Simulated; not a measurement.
# Which axis? Three views of YCuTe₂

YCuTe₂ (space group P3m1, No. 156), a = 4.289 Å and c = 6.777 Å. Cell and atoms were relaxed with PBEsol.

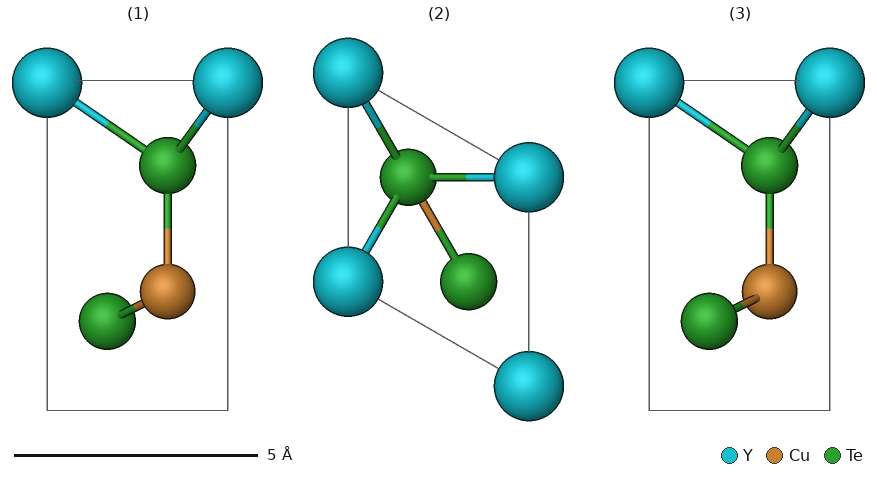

## Exercises

1. Which panel looks down c?

## Answers

1. Panel (2). Down c the outline of a hexagonal cell is a rhombus with angles of 60° and 120°, 4.29 Å on a side. The other two show rectangles of 3.71 by 6.78 Å, since a and b make an angle of 120° and so one of them is seen foreshortened.

Atoms that lie behind one another merge in such a view: the 7 balls drawn show at 5 places down a, 5 places down b and 6 places down c.

Whether YCuTe₂ takes this structure at room conditions isn't tested here.

Run time: 27 s on 2 threads of Intel Xeon 6975P-C (Granite Rapids), shared host (cell relaxation, PBEsol, YCuTe2, 4 atoms, k-mesh 9×9×6, cutoff 420 eV).
